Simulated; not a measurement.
# How GaP expands on heating

GaP, cubic, space group F4̄3m (No. 216), with a = 5.555 Å. Computed with RPBE phonons from the program in the quasi-harmonic approximation.

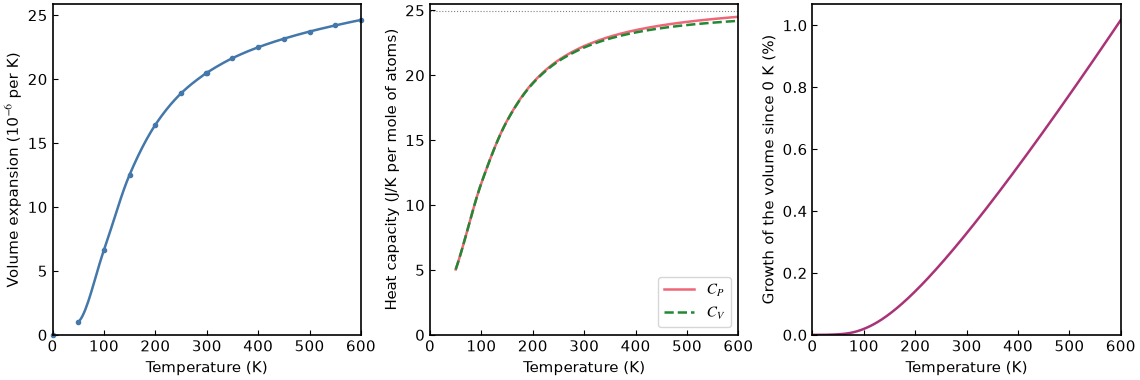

At 300 K the volume grows by 20.5 × 10⁻⁶ per kelvin, which is 6.8 × 10⁻⁶ for a length. At 600 K the heat capacity at constant pressure exceeds that at constant volume by 0.3 J/K per mole of atoms. From 0 to 600 K the volume grows by 1.02 % in all. The quasi-harmonic approximation behind this lets the phonons depend on the volume and on nothing else, which fails near melting.

Measured cost: 16 min on 2 threads of Arm Neoverse V1, shared host (DFPT phonons and thermal expansion, RPBE, GaP, 2 atoms, k-mesh 8×8×8, cutoff 487.2 eV, q-mesh 4×4×4).
